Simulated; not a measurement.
# ClH6HfN3: a spread of methods and bases

How do the results and run time of ClH6HfN3 respond when the settings are drawn wide?

Program: an electronic-structure code, Gaussian basis. Level of theory: the settings change from run to run. These are calculated values, not measurements.

### 1 The molecule

The geometry comes from an earlier relaxation with PBE0-D4 in a triple-zeta def2 set; it is a stationary point, not always the lowest conformer. Hf takes a core potential in def2 sets; no spin-orbit term is included.

SMILES `[NH2][Hf]([NH2])([NH2])[Cl]`, 11 atoms, charge 0, spin multiplicity 1.

Atoms are counted from 1 here; the program's logs count them from 0.

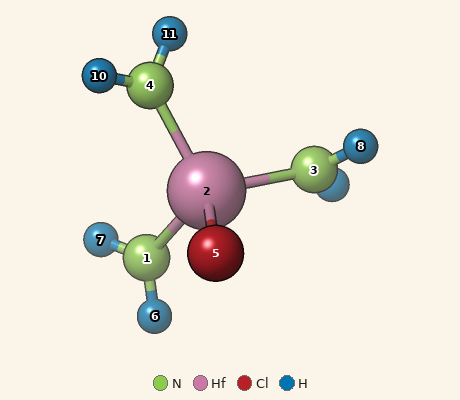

The structure; nitrogen green, hafnium pink, chlorine red, hydrogen blue; atoms are numbered from 1 in the order of the file.

### 2 r2SCAN/def2-TZVPD

Set apart from the defaults: unrestricted orbitals, finite nuclei.

Contents of in.yaml:

```yaml
crystal:
  periodic: [false, false, false]
  atoms:
    - {symbol: N, position_ang: [-1.835732, 0.222117, -0.422701]}
    - {symbol: Hf, position_ang: [0.136256, 0.485499, -0.032866]}
    - {symbol: N, position_ang: [0.476545, -0.272782, 1.816156]}
    - {symbol: N, position_ang: [1.155486, -0.678116, -1.343170]}
    - {symbol: Cl, position_ang: [0.778477, 2.779952, -0.189115]}
    - {symbol: H, position_ang: [-2.580786, 0.795442, -0.049760]}
    - {symbol: H, position_ang: [-2.228818, -0.439495, -1.076246]}
    - {symbol: H, position_ang: [1.324096, -0.136367, 2.350891]}
    - {symbol: H, position_ang: [-0.190397, -0.775095, 2.383861]}
    - {symbol: H, position_ang: [1.315014, -0.451145, -2.315765]}
    - {symbol: H, position_ang: [1.649878, -1.530020, -1.121285]}
basis:
  gaussian: {orbitals: def2-TZVPD, nuclear_model: gaussian}
magnetization: {spin_polarized: true, initial_magnetization: 0}
hamiltonian: {xc: {name: r2SCAN}}
output: {forces: true}
```

On the command line:

```
$ dft run in.yaml --threads 4 --pin off --events-out ev --progress --plain --max-ram 11315MiB
```

The program printed, cut to the lines that bear on the results:

```text
Functional definition: r2SCAN
  name "r2SCAN"
  cite "Furness, Kaplan, Ning, Perdew & Sun, J. Phys. Chem. Lett. 11, 8208 (2020) doi:10.1021/acs.jpclett.0c02405"
  cite "Furness, Kaplan, Ning, Perdew & Sun, J. Phys. Chem. Lett. 11, 9248 (2020) doi:10.1021/acs.jpclett.0c03077"
  parent r2scan
[...]
1490 factors; their error is unknown
[...]
mean field -18402.85844432 eV, -676.2925739235 hartree, gradient 5.9e-5 eV, S^2 0.000000; 0 other end points of the search recorded, 0 dependent functions left out
[...]
reference -18402.85848415 eV, -676.2925753869 hartree; 28, 28 occupied and 226, 226 virtual orbitals, 1490 factors
Total energy: -18402.85848415 eV, -676.2925753869 hartree
Atom 0 at    -1.835732     0.222117    -0.422701 Å, force     0.000297    -0.023385     0.003873 eV/Å
Atom 1 at     0.136256     0.485499    -0.032866 Å, force     0.032951     0.125538    -0.008868 eV/Å
Atom 2 at     0.476545    -0.272782     1.816156 Å, force    -0.007122    -0.025263    -0.003452 eV/Å
Atom 3 at     1.155486    -0.678116    -1.343170 Å, force    -0.011674    -0.022682     0.004675 eV/Å
Atom 4 at     0.778477     2.779952    -0.189115 Å, force     0.023480     0.082976    -0.005867 eV/Å
Atom 5 at    -2.580786     0.795442    -0.049760 Å, force    -0.085126     0.031601     0.013307 eV/Å
Atom 6 at    -2.228818    -0.439495    -1.076246 Å, force    -0.073518    -0.040320    -0.050844 eV/Å
Atom 7 at     1.324096    -0.136367     2.350891 Å, force     0.057489    -0.003774     0.070750 eV/Å
Atom 8 at    -0.190397    -0.775095     2.383861 Å, force    -0.029592    -0.042455     0.082474 eV/Å
Atom 9 at     1.315014    -0.451145    -2.315765 Å, force     0.033260    -0.007964    -0.084822 eV/Å
Atom 10 at     1.649878    -1.530020    -1.121285 Å, force     0.059555    -0.074271    -0.021227 eV/Å
Dipole moment:    -0.156508    -0.558854     0.037482 e Å
```

Wall time 14 s (4 threads of Arm Neoverse V1, shared host); peak memory 0.55 GiB.

Largest force 0.130 eV/Å, dipole 2.79 D, ⟨S²⟩ 0.000.

### 3 r2SCANh/def2-TZVP

This run has D3(BJ) dispersion.

Changes to in.yaml since step 2:

```diff
@@ -15,5 +15,3 @@
 basis:
-  gaussian: {orbitals: def2-TZVPD, nuclear_model: gaussian}
-magnetization: {spin_polarized: true, initial_magnetization: 0}
-hamiltonian: {xc: {name: r2SCAN}}
-output: {forces: true}
+  gaussian: {orbitals: def2-TZVP}
+hamiltonian: {xc: {name: r2SCANh}, dispersion: d3bj}
```

Same command.

The program printed, cut to the lines that bear on the results:

```text
Warning: the engine holds no damping parameters fitted to this dispersion correction and functional, so the run takes those fitted to r2scanh beside the three-body term, which d3bj leaves out (hamiltonian.dispersion, under Limitations)
Functional definition: r2SCANh
  name "r2SCANh"
  cite "Bursch, Neugebauer, Ehlert & Grimme, J. Chem. Phys. 156, 134105 (2022) doi:10.1063/5.0086040"
  cite "Furness, Kaplan, Ning, Perdew & Sun, J. Phys. Chem. Lett. 11, 8208 (2020) doi:10.1021/acs.jpclett.0c02405"
  cite "Furness, Kaplan, Ning, Perdew & Sun, J. Phys. Chem. Lett. 11, 9248 (2020) doi:10.1021/acs.jpclett.0c03077"
  parent r2scan
[...]
1330 factors; their error is unknown
[...]
mean field -18401.98937724 eV, -676.2606362972 hartree, gradient 6.6e-5 eV, S^2 0.000000; 0 other end points of the search recorded, 0 dependent functions left out
reference -18401.98938863 eV, -676.2606367159 hartree; 28, 28 occupied and 178, 178 virtual orbitals, 1330 factors
Total energy: -18402.06563041 eV, -676.2634385496 hartree
```

It took 4.7 s on 4 threads of Arm Neoverse V1, shared host; peak memory 0.44 GiB.

### 4 wPBEh/def2-mTZVPP

Options: charge +1, multiplicity 2, restricted open-shell orbitals, atoms shaken by 0.03 Å, density fitting with def2-universal-jkfit.

Contents of in.yaml:

```yaml
crystal:
  periodic: [false, false, false]
  atoms:
    - {symbol: N, position_ang: [-1.885425, 0.167972, -0.444528]}
    - {symbol: Hf, position_ang: [0.172672, 0.476170, -0.105693]}
    - {symbol: N, position_ang: [0.441878, -0.255084, 1.770777]}
    - {symbol: N, position_ang: [1.213576, -0.659625, -1.349802]}
    - {symbol: Cl, position_ang: [0.804427, 2.769033, -0.212372]}
    - {symbol: H, position_ang: [-2.531733, 0.777147, -0.032944]}
    - {symbol: H, position_ang: [-2.213221, -0.400510, -1.065946]}
    - {symbol: H, position_ang: [1.356311, -0.185535, 2.340939]}
    - {symbol: H, position_ang: [-0.224091, -0.769499, 2.383174]}
    - {symbol: H, position_ang: [1.319520, -0.418527, -2.323546]}
    - {symbol: H, position_ang: [1.630899, -1.516379, -1.076132]}
basis:
  gaussian: {orbitals: def2-mTZVPP, fitting: {mean_field: def2-universal-jkfit}}
total_charge: 1
magnetization: {spin_polarized: false, initial_magnetization: 1}
hamiltonian: {xc: {name: wPBEh}}
output: {forces: true}
```

Launched as before.

The program printed, cut to the lines that bear on the results:

```text
Functional definition: wPBEh
  name "wPBEh"
  cite "Heyd, Scuseria & Ernzerhof, J. Chem. Phys. 118, 8207 (2003) doi:10.1063/1.1564060"
  cite "Krukau, Vydrov, Izmaylov & Scuseria, J. Chem. Phys. 125, 224106 (2006) doi:10.1063/1.2404663"
  cite "Heyd & Scuseria, J. Chem. Phys. 120, 7274 (2004) doi:10.1063/1.1668634"
  cite "Ernzerhof & Perdew, J. Chem. Phys. 109, 3313 (1998) doi:10.1063/1.476928"
  cite "Perdew, Burke & Ernzerhof, Phys. Rev. Lett. 77, 3865 (1996) doi:10.1103/PhysRevLett.77.3865"
  parent pbe
[...]
694 factors; integrals over basis functions are off by at most 4.0e-1 eV
694 factors; integrals over basis functions are off by at most 1.9e-7 eV
[...]
mean field -18386.14167794 eV, -675.6782440897 hartree, gradient 2.2e-5 eV, S^2 0.750000; 7 other end points of the search recorded, 0 dependent functions left out
[...]
Atom 1 at     0.172672     0.476170    -0.105693 Å, force     0.315370     1.185803     0.017434 eV/Å
Atom 2 at     0.441878    -0.255084     1.770777 Å, force     1.471655    -0.562879     2.621797 eV/Å
Atom 3 at     1.213576    -0.659625    -1.349802 Å, force    -0.738594     0.882059    -0.031001 eV/Å
Atom 4 at     0.804427     2.769033    -0.212372 Å, force    -0.228287    -0.692528    -0.020622 eV/Å
Atom 5 at    -2.531733     0.777147    -0.032944 Å, force    -1.590988     0.951045     0.513584 eV/Å
Atom 6 at    -2.213221    -0.400510    -1.065946 Å, force    -3.112213    -4.527543    -4.626392 eV/Å
Atom 7 at     1.356311    -0.185535     2.340939 Å, force    -1.863073     0.157044    -1.119611 eV/Å
Atom 8 at    -0.224091    -0.769499     2.383174 Å, force     0.605976     0.175009    -0.764096 eV/Å
Atom 9 at     1.319520    -0.418527    -2.323546 Å, force     0.451070    -0.260029    -0.265801 eV/Å
Atom 10 at     1.630899    -1.516379    -1.076132 Å, force     0.517245    -1.021023    -0.229872 eV/Å
Dipole moment:    -0.539008    -0.992295     0.240328 e Å
```

Run time: 25 s. Hardware: 4 threads of Arm Neoverse V1, shared host; peak memory 0.81 GiB.

Largest force 7.182 eV/Å.

### 5 rPW86-PBE/def2-SVP

This run has a point charge of 0.50 e beside it.

Contents of in.yaml:

```yaml
crystal:
  periodic: [false, false, false]
  atoms:
    - {symbol: N, position_ang: [-1.835732, 0.222117, -0.422701]}
    - {symbol: Hf, position_ang: [0.136256, 0.485499, -0.032866]}
    - {symbol: N, position_ang: [0.476545, -0.272782, 1.816156]}
    - {symbol: N, position_ang: [1.155486, -0.678116, -1.343170]}
    - {symbol: Cl, position_ang: [0.778477, 2.779952, -0.189115]}
    - {symbol: H, position_ang: [-2.580786, 0.795442, -0.049760]}
    - {symbol: H, position_ang: [-2.228818, -0.439495, -1.076246]}
    - {symbol: H, position_ang: [1.324096, -0.136367, 2.350891]}
    - {symbol: H, position_ang: [-0.190397, -0.775095, 2.383861]}
    - {symbol: H, position_ang: [1.315014, -0.451145, -2.315765]}
    - {symbol: H, position_ang: [1.649878, -1.530020, -1.121285]}
basis:
  gaussian: {orbitals: def2-SVP, point_charges: [{charge: 0.50, position_ang: [5.721, -0.491, -0.303]}]}
hamiltonian: {xc: {name: rPW86-PBE}}
output: {forces: true}
```

The command is unchanged.

The program printed, cut to the lines that bear on the results:

```text
Functional definition: rPW86-PBE
  name "rPW86-PBE"
  cite "Murray, Lee & Langreth, J. Chem. Theory Comput. 5, 2754 (2009) doi:10.1021/ct900365q"
  cite "Perdew, Burke & Ernzerhof, Phys. Rev. Lett. 77, 3865 (1996) doi:10.1103/PhysRevLett.77.3865"
  parent pbe
[...]
1373 factors; their error is unknown
[...]
mean field -18418.15772653 eV, -676.8548121742 hartree, gradient 1.5e-5 eV, S^2 0.000000; 0 other end points of the search recorded, 0 dependent functions left out
[...]
reference -18418.15791332 eV, -676.8548190386 hartree; 28, 28 occupied and 94, 94 virtual orbitals, 1373 factors
Total energy: -18418.15791332 eV, -676.8548190386 hartree
Atom 0 at    -1.835732     0.222117    -0.422701 Å, force     0.437487    -0.056700     0.110681 eV/Å
Atom 1 at     0.136256     0.485499    -0.032866 Å, force    -0.288250     0.407062     0.030561 eV/Å
Atom 2 at     0.476545    -0.272782     1.816156 Å, force     0.010867    -0.020139    -0.339873 eV/Å
Atom 3 at     1.155486    -0.678116    -1.343170 Å, force     0.093655     0.054887     0.182999 eV/Å
Atom 4 at     0.778477     2.779952    -0.189115 Å, force     0.184086     0.391800    -0.022633 eV/Å
Atom 5 at    -2.580786     0.795442    -0.049760 Å, force    -0.518561     0.374750     0.228149 eV/Å
Atom 6 at    -2.228818    -0.439495    -1.076246 Å, force    -0.329837    -0.424465    -0.425762 eV/Å
Atom 7 at     1.324096    -0.136367     2.350891 Å, force     0.504075     0.102041     0.426831 eV/Å
Atom 8 at    -0.190397    -0.775095     2.383861 Å, force    -0.402600    -0.337298     0.437136 eV/Å
Atom 9 at     1.315014    -0.451145    -2.315765 Å, force     0.071257     0.105011    -0.670508 eV/Å
Atom 10 at     1.649878    -1.530020    -1.121285 Å, force     0.252493    -0.625741     0.046623 eV/Å
Dipole moment:    -0.308001    -0.555787     0.047582 e Å
```

Wall time 4.1 s (4 threads of Arm Neoverse V1, shared host); peak memory 0.25 GiB.

Largest force 0.686 eV/Å, dipole 3.06 D.

### 6 r2SCAN50/def2-SVP

Options: finite nuclei, D3(BJ) dispersion, the search for lower states set to off.

Changes to in.yaml since step 5:

```diff
@@ -15,4 +15,5 @@
 basis:
-  gaussian: {orbitals: def2-SVP, point_charges: [{charge: 0.50, position_ang: [5.721, -0.491, -0.303]}]}
-hamiltonian: {xc: {name: rPW86-PBE}}
+  gaussian: {orbitals: def2-SVP, nuclear_model: gaussian}
+hamiltonian: {xc: {name: r2SCAN50}, dispersion: d3bj}
+scf: {lower_state_search: off}
 output: {forces: true}
```

Launched as before.

The program printed, cut to the lines that bear on the results:

```text
Warning: the engine holds no damping parameters fitted to this dispersion correction and functional, so the run takes those fitted to r2scan50 beside the three-body term, which d3bj leaves out (hamiltonian.dispersion, under Limitations)
Functional definition: r2SCAN50
  name "r2SCAN50"
  cite "Bursch, Neugebauer, Ehlert & Grimme, J. Chem. Phys. 156, 134105 (2022) doi:10.1063/5.0086040"
  cite "Furness, Kaplan, Ning, Perdew & Sun, J. Phys. Chem. Lett. 11, 8208 (2020) doi:10.1021/acs.jpclett.0c02405"
  cite "Furness, Kaplan, Ning, Perdew & Sun, J. Phys. Chem. Lett. 11, 9248 (2020) doi:10.1021/acs.jpclett.0c03077"
  parent r2scan
[...]
1223 factors; integrals over basis functions are off by at most 1.2e-3 eV
[...]
mean field -18388.95043180 eV, -675.7814638906 hartree, gradient 6.8e-6 eV, S^2 0.000000; 0 other end points of the search recorded, 0 dependent functions left out
[...]
reference -18388.95045169 eV, -675.7814646212 hartree; 28, 28 occupied and 94, 94 virtual orbitals, 1223 factors
[...]
Atom 1 at     0.136256     0.485499    -0.032866 Å, force    -0.068176    -0.234595     0.016482 eV/Å
Atom 2 at     0.476545    -0.272782     1.816156 Å, force    -0.023267     0.054578    -0.082520 eV/Å
Atom 3 at     1.155486    -0.678116    -1.343170 Å, force    -0.033553     0.068317     0.068327 eV/Å
Atom 4 at     0.778477     2.779952    -0.189115 Å, force     0.017484     0.061266    -0.004536 eV/Å
Atom 5 at    -2.580786     0.795442    -0.049760 Å, force     0.057437    -0.086367    -0.056719 eV/Å
Atom 6 at    -2.228818    -0.439495    -1.076246 Å, force     0.000420     0.077514     0.080635 eV/Å
Atom 7 at     1.324096    -0.136367     2.350891 Å, force    -0.107412    -0.037433    -0.033289 eV/Å
Atom 8 at    -0.190397    -0.775095     2.383861 Å, force     0.099697     0.043679    -0.029502 eV/Å
Atom 9 at     1.315014    -0.451145    -2.315765 Å, force    -0.000834    -0.058353     0.103438 eV/Å
Atom 10 at     1.649878    -1.530020    -1.121285 Å, force    -0.042813     0.081507    -0.064879 eV/Å
Dipole moment:    -0.168886    -0.603000     0.040393 e Å
Checks for a lower state left out: stability, starts, cluster_reference, orbital_swaps, neighbouring_geometries, increment
```

Wall time 3 s (4 threads of Arm Neoverse V1, shared host).

Largest force 0.245 eV/Å, dipole 3.01 D.

(Continued in part 2 of 2.)
